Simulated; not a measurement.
# The crystal structure of RbScF₄

RbScF₄, orthorhombic, space group Cmcm (No. 63), a = 4.085 Å, b = 12.982 Å and c = 7.966 Å. This is the relaxed structure, by PBEsol.

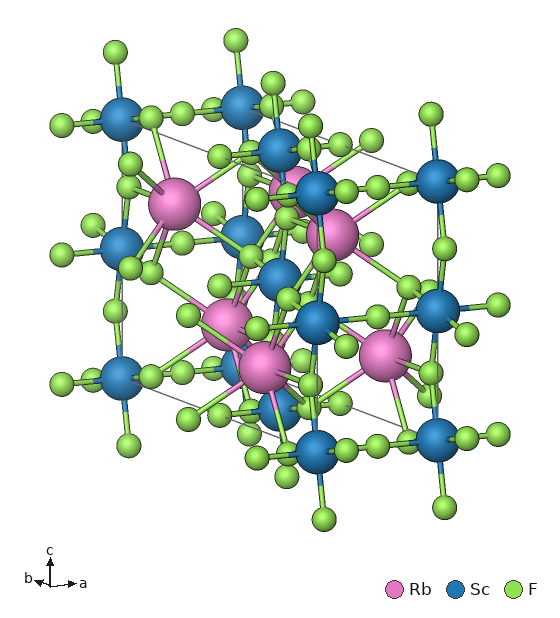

Atoms beyond the cell are drawn where they complete the neighbours of those inside.

**How many F atoms surround each Rb, and how far away?** Seven F, six at 2.81–2.85 Å and one at 3.04 Å.

**By how many F atoms is Sc surrounded, and in which shape?** Six F, at the corners of an octahedron, 1.97–2.04 Å away.

The run says nothing on whether this crystal structure is the stable one.

The run (cell relaxation, PBEsol, RbScF4, 12 atoms, k-mesh 7×7×4, cutoff 420 eV) took 2.3 min on 1 thread of Intel Xeon Platinum 8559C (Emerald Rapids), shared host.
